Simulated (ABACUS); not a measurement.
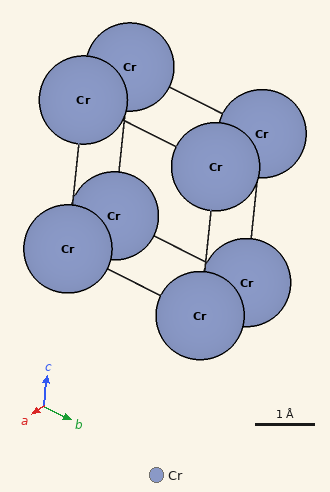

*The starting structure (spheres-only view of the cell of the calculation, seen slightly off an axis).*

**Cr: geometry relaxation (part 1 of 4)**

- system: Cr (Im-3m, 1 atom in the cell)
- method: Kohn-Sham DFT of a periodic cell, SCAN, SG15 ONCV 1.2 PBE, spin-polarised (ABACUS 3.10.1)

The structure derives from a Materials Project entry.

### Input file
```
INPUT_PARAMETERS
suffix              Cr
calculation         cell-relax
basis_type          pw
pseudo_dir          ./
symmetry            1
dft_functional      scan
ecutwfc             110
pseudo_rcut         10
nspin               2
nbands              13
ks_solver           dav
smearing_method     fd
smearing_sigma      0.00367493
scf_thr             1e-08
scf_nmax            100
mixing_type         broyden
mixing_beta         0.4
cal_force           1
cal_stress          1
mixing_tau          1
relax_nmax          60
force_thr_ev        0.02
relax_method        cg
out_stru            1
stress_thr          0.5
kpar                4
```

### File STRU
```
ATOMIC_SPECIES
Cr 51.9961 Cr_ONCV_PBE-1.2.upf

LATTICE_CONSTANT
1.8897261246

LATTICE_VECTORS
-1.4844496776 1.4844496776 1.4844496776
1.4844496776 -1.4844496776 1.4844496776
1.4844496776 1.4844496776 -1.4844496776

ATOMIC_POSITIONS
Direct

Cr
0.0
1
0.0000000000 0.0000000000 0.0000000000 1 1 1 mag 3
```

### File KPT
```
K_POINTS
0
Gamma
8 8 8 0 0 0
```

Command:
```bash
OMP_NUM_THREADS=1 mpirun -np 4 abacus > log
```

### What the program printed
```
ABACUS v3.10.1

               Atomic-orbital Based Ab-initio Computation at UStc

 ------------------------------------------------------------------------------------

 READING GENERAL INFORMATION
                           global_out_dir = OUT.Cr/
                           global_in_card = INPUT
                               pseudo_dir = ./
                              orbital_dir =
                                    DSIZE = 4
                                    GSIZE = 1

 READING UNITCELL INFORMATION
                                    ntype = 1
                  lattice constant (Bohr) = 1.88973
              lattice constant (Angstrom) = 1

 READING ATOM TYPE 1
                               atom label = Cr
                      L=0, number of zeta = 1
                      L=1, number of zeta = 1
                      L=2, number of zeta = 1
             number of atom for this type = 1
               magnetization of element 1 = 3

                        TOTAL ATOM NUMBER = 1
DIRECT COORDINATES
    atom                   x                   y                   z     mag                  vx                  vy                  vz
taud_Cr1            0.0000000000        0.0000000000        0.0000000000  3.0000        0.0000000000        0.0000000000        0.0000000000

                          Volume (Bohr^3) = 88.2984
                             Volume (A^3) = 13.0845

 Lattice vectors: (Cartesian coordinate: in unit of a_0)
             -1.48445            +1.48445            +1.48445
             +1.48445            -1.48445            +1.48445
             +1.48445            +1.48445            -1.48445
 Reciprocal vectors: (Cartesian coordinate: in unit of 2 pi/a_0)
                   +0           +0.336825           +0.336825
            +0.336825                  +0           +0.336825
            +0.336825           +0.336825                  +0
 The esolver type has been set to : ksdft_pw

                PAO radial cut off (Bohr) = 10

 Read in pseudopotential file is Cr_ONCV_PBE-1.2.upf
                     pseudopotential type = NC
          exchange-correlation functional = PBE
                 nonlocal core correction = 0
                        valence electrons = 14
                                     lmax = 2
                           number of zeta = 0
                     number of projectors = 6
                           L of projector = 0
                           L of projector = 0
                           L of projector = 1
                           L of projector = 1
                           L of projector = 2
                           L of projector = 2
 XC functional updated to : scan
          exchange-correlation functional = SCAN
     initial pseudo atomic orbital number = 0
 The readin total magnetization is 3

 SETUP THE ELECTRONS NUMBER
            electron number of element Cr = 14
      total electron number of element Cr = 14
            AUTOSET number of electrons:  = 14
                           occupied bands = 7
                                   NBANDS = 13
                                   NLOCAL = 9

%%%%%%%%%%%%%%%%%%%%%%%%%%%%%%%%%%%%%%%%%%%%%%%%%%%%%%%%%%%%%%%%%%%%%%%%%%%%%%%%%%%%%%%%%%%%%%%%%%%%%%%%%%
 Warning: the number of valence electrons in pseudopotential > 6 for Cr: [Ar] 3d5 4s1
 Pseudopotentials with additional electrons can yield (more) accurate outcomes, but may be less efficient.
 If you're confident that your chosen pseudopotential is appropriate, you can safely ignore this warning.
%%%%%%%%%%%%%%%%%%%%%%%%%%%%%%%%%%%%%%%%%%%%%%%%%%%%%%%%%%%%%%%%%%%%%%%%%%%%%%%%%%%%%%%%%%%%%%%%%%%%%%%%%%

 SETUP THE PLANE WAVE BASIS
 energy cutoff for charge/potential (unit:Ry) = 440
            fft grid for charge/potential = [ 36, 36, 36 ]
                        fft grid division = [ 1, 1, 1 ]
        big fft grid for charge/potential = [ 36, 36, 36 ]
                                     nbxx = 46656
                                     nrxx = 46656

 SETUP PLANE WAVES FOR CHARGE/POTENTIAL
                    number of plane waves = 13811
                         number of sticks = 781

 PARALLEL PW FOR CHARGE/POTENTIAL
     PROC   COLUMNS(POT)             PW
        1            781          13811
 --------------- sum -------------------
        1            781          13811
                            number of |g| = 163
                                  max |g| = 39.7079
                                  min |g| = 0

----------- Double Check Mixing Parameters Begin ------------
mixing_type: broyden
mixing_beta: 0.4
mixing_gg0: 1
mixing_gg0_min: 0.1
mixing_beta_mag: 1.6
mixing_gg0_mag: 0
mixing_ndim: 8
----------- Double Check Mixing Parameters End ------------

 LATTICE VECTORS: (CARTESIAN COORDINATE: IN UNIT OF A0)
             -1.48445            +1.48445            +1.48445
             +1.48445            -1.48445            +1.48445
             +1.48445            +1.48445            -1.48445
                       right hand lattice = 1
                                   NORM_A = 2.57114
                                   NORM_B = 2.57114
                                   NORM_C = 2.57114
                           ALPHA (DEGREE) = 109.471
                           BETA  (DEGREE) = 109.471
                           GAMMA (DEGREE) = 109.471

 The lattice vectors have been changed (STRU_SIMPLE.cif)

(for optimal symmetric configuration:)
                             BRAVAIS TYPE = 2
                     BRAVAIS LATTICE NAME = 02. Cubic I (body-centered)
                                    ibrav = 2
                                    IBRAV = 2
                                  BRAVAIS = BODY CENTERED CUBIC
                       LATTICE CONSTANT A = 2.9689
Original cell was already a primitive cell.
                        ROTATION MATRICES = 48
              PURE POINT GROUP OPERATIONS = 48
                   SPACE GROUP OPERATIONS = 48
                              POINT GROUP = O_h
               POINT GROUP IN SPACE GROUP = O_h

 SETUP K-POINTS
                                    nspin = 2
                   Input type of k points = Monkhorst-Pack(Gamma)
                                   nkstot = 512
                       right hand lattice = 1
(for reciprocal lattice: )
                             BRAVAIS TYPE = 3
                     BRAVAIS LATTICE NAME = 03. Cubic F (face-centered)
                                    ibrav = 3
                       right hand lattice = 1
(for k-lattice: )
                             BRAVAIS TYPE = 3
                     BRAVAIS LATTICE NAME = 03. Cubic F (face-centered)
                                    ibrav = 3
                       right hand lattice = 1
                        ROTATION MATRICES = 48
                               nkstot_ibz = 29
K-POINTS REDUCTION ACCORDING TO SYMMETRY
     IBZ    DIRECT_X    DIRECT_Y    DIRECT_Z  WEIGHT  ibz2bz
       1  0.00000000  0.00000000  0.00000000  0.0020       0
       2 -0.12500000  0.12500000  0.00000000  0.0234       1
       3 -0.25000000  0.25000000  0.00000000  0.0234       2
       4 -0.37500000  0.37500000  0.00000000  0.0234       3
       5  0.50000000  0.50000000  0.00000000  0.0117       4
       6 -0.25000000  0.12500000  0.12500000  0.0469       9
       7 -0.12500000  0.37500000 -0.25000000  0.0938      10
       8  0.50000000  0.37500000  0.12500000  0.0938      11
       9  0.50000000  0.25000000  0.25000000  0.0469      18
      10  0.37500000  0.37500000  0.25000000  0.0469      19
      11 -0.12500000  0.37500000 -0.12500000  0.0156      73
      12  0.50000000  0.25000000  0.12500000  0.0469      74
      13  0.37500000  0.37500000  0.12500000  0.0234      75
      14 -0.12500000  0.12500000  0.12500000  0.0117      79
      15  0.37500000  0.25000000  0.25000000  0.0469      82
      16 -0.25000000  0.12500000  0.25000000  0.0469      86
      17 -0.37500000  0.37500000  0.12500000  0.0469      93
      18 -0.37500000  0.25000000  0.25000000  0.0469      94
      19  0.50000000  0.50000000  0.12500000  0.0234     100
      20  0.50000000  0.37500000  0.25000000  0.0938     101
      21  0.37500000  0.37500000  0.37500000  0.0156     109
      22  0.25000000  0.25000000  0.25000000  0.0039     146
      23  0.25000000  0.25000000 -0.25000000  0.0117     150
      24 -0.37500000  0.37500000  0.25000000  0.0469     157
      25  0.50000000  0.50000000  0.25000000  0.0234     164
      26  0.50000000  0.37500000  0.37500000  0.0469     165
      27 -0.37500000  0.37500000  0.37500000  0.0117     221
      28  0.50000000  0.50000000  0.37500000  0.0234     228
      29  0.50000000  0.50000000  0.50000000  0.0020     292

                               nkstot now = 29
[... K-POINTS DIRECT COORDINATES: 29 rows ...]

           k-point number in this process = 8
       minimum distributed K point number = 7
[... stars of the k points ...]
                             nks(nspin=2) = 16
                          nkstot(nspin=2) = 58

[... K-POINTS CARTESIAN COORDINATES: 16 rows ...]

[... K-POINTS DIRECT COORDINATES: 16 rows ...]

 SETUP PLANE WAVES FOR WAVE FUNCTIONS
     energy cutoff for wavefunc (unit:Ry) = 110
              fft grid for wave functions = [ 36, 36, 36 ]
                    number of plane waves = 2491
                         number of sticks = 249

 PARALLEL PW FOR WAVE FUNCTIONS
     PROC   COLUMNS(POT)             PW
        1            249           2491
 --------------- sum -------------------
        1            249           2491

 SETUP NONLOCAL PSEUDOPOTENTIALS IN PLANE WAVE BASIS
 Cr non-local projectors:
 projector 1 L=0
 projector 2 L=0
 projector 3 L=1
 projector 4 L=1
 projector 5 L=2
 projector 6 L=2
      TOTAL NUMBER OF NONLOCAL PROJECTORS = 18

 Init Non-Local PseudoPotential table :
 Init Non-Local-Pseudopotential done.

                                     npwx = 1734

 -------------------------------------------
 STEP OF RELAXATION : 1
 -------------------------------------------
                                 init_chg = atomic

 PW ALGORITHM --------------- ION=   1  ELEC=   1--------------------------------
 Notice: Threshold on eigenvalues was too large.
 hsover_error=0.14 > DRHO=0.129112
 Origin diag ethr = 0.01
 New diag ethr = 0.000922231
          total magnetism (Bohr mag/cell) = 1.71523
       absolute magnetism (Bohr mag/cell) = 1.71523
                        nelec for spin up = 7.85761
                      nelec for spin down = 6.14239

 Density error is 0.127742135644
                          Error Threshold = 0.000922230521223
----------------------------------------------------------
     Energy           Rydberg                 eV
----------------------------------------------------------
 E_KohnSham     -167.2940983282      -2276.1529790364
 E_Harris       -169.4568890484      -2305.5792564120
 E_Fermi        1.3362364542         18.1804296520
----------------------------------------------------------

 PW ALGORITHM --------------- ION=   1  ELEC=   2--------------------------------
          total magnetism (Bohr mag/cell) = 0.491692289537
       absolute magnetism (Bohr mag/cell) = 0.596608693773
                        nelec for spin up = 7.24584614477
                      nelec for spin down = 6.75415385523

 Density error is 0.0517879908837
                          Error Threshold = 0.000912443826028
----------------------------------------------------------
     Energy           Rydberg                 eV
----------------------------------------------------------
 E_KohnSham     -167.3359367011      -2276.7222193027
 E_Harris       -168.7379309413      -2295.7973295315
 E_Fermi        1.3273884163         18.0600459203
----------------------------------------------------------

 PW ALGORITHM --------------- ION=   1  ELEC=   3--------------------------------
          total magnetism (Bohr mag/cell) = 0.359088868219
       absolute magnetism (Bohr mag/cell) = 0.510395509077
                        nelec for spin up = 7.17954443411
                      nelec for spin down = 6.82045556589

 Density error is 0.00738062505832
                          Error Threshold = 0.000369914220598
----------------------------------------------------------
     Energy           Rydberg                 eV
----------------------------------------------------------
 E_KohnSham     -167.4252347549      -2277.9371816542
 E_Harris       -167.3809049674      -2277.3340439533
 E_Fermi        1.2779424698         17.3872993057
----------------------------------------------------------

 PW ALGORITHM --------------- ION=   1  ELEC=   4--------------------------------
          total magnetism (Bohr mag/cell) = 0.43827488108
       absolute magnetism (Bohr mag/cell) = 0.678682717093
                        nelec for spin up = 7.21913744054
                      nelec for spin down = 6.78086255946

 Density error is 0.00446287401927
                          Error Threshold = 5.27187504166e-05
----------------------------------------------------------
     Energy           Rydberg                 eV
----------------------------------------------------------
 E_KohnSham     -167.4633795802      -2278.4561686279
 E_Harris       -167.1431099534      -2274.0986768068
 E_Fermi        1.2715755283         17.3006726220
----------------------------------------------------------

 PW ALGORITHM --------------- ION=   1  ELEC=   5--------------------------------
          total magnetism (Bohr mag/cell) = 0.513163715256
       absolute magnetism (Bohr mag/cell) = 0.783733496875
                        nelec for spin up = 7.25658185763
                      nelec for spin down = 6.74341814237

 Density error is 0.00463905092407
                          Error Threshold = 3.18776715662e-05
----------------------------------------------------------
     Energy           Rydberg                 eV
----------------------------------------------------------
 E_KohnSham     -167.4764153842      -2278.6335298401
 E_Harris       -167.9925109268      -2285.6553699315
 E_Fermi        1.3025906962         17.7226556298
----------------------------------------------------------

 PW ALGORITHM --------------- ION=   1  ELEC=   6--------------------------------
          total magnetism (Bohr mag/cell) = 0.396349310947
       absolute magnetism (Bohr mag/cell) = 0.660096052529
                        nelec for spin up = 7.19817465547
                      nelec for spin down = 6.80182534453

 Density error is 0.00072563488087
                          Error Threshold = 3.18776715662e-05
----------------------------------------------------------
     Energy           Rydberg                 eV
----------------------------------------------------------
 E_KohnSham     -167.4796996614      -2278.6782147235
 E_Harris       -167.5702882116      -2279.9107351799
 E_Fermi        1.2894884538         17.5443904765
----------------------------------------------------------

 PW ALGORITHM --------------- ION=   1  ELEC=   7--------------------------------
          total magnetism (Bohr mag/cell) = 0.367320272232
       absolute magnetism (Bohr mag/cell) = 0.569461225396
                        nelec for spin up = 7.18366013612
                      nelec for spin down = 6.81633986388

 Density error is 0.00018823086986
                          Error Threshold = 5.18310629193e-06
----------------------------------------------------------
     Energy           Rydberg                 eV
----------------------------------------------------------
 E_KohnSham     -167.4814927412      -2278.7026108264
 E_Harris       -167.5490556653      -2279.6218515676
 E_Fermi        1.2825048112         17.4493731446
----------------------------------------------------------

 PW ALGORITHM --------------- ION=   1  ELEC=   8--------------------------------
          total magnetism (Bohr mag/cell) = 0.323679519791
       absolute magnetism (Bohr mag/cell) = 0.467344194711
                        nelec for spin up = 7.1618397599
                      nelec for spin down = 6.8381602401

 Density error is 3.09231243707e-05
                          Error Threshold = 1.34450621328e-06
```

The SCAN cell relaxation behind this needed 4.4 min (wall time) on 4 MPI ranks of AMD EPYC 9R45 (Zen 5). The host was shared with other jobs.
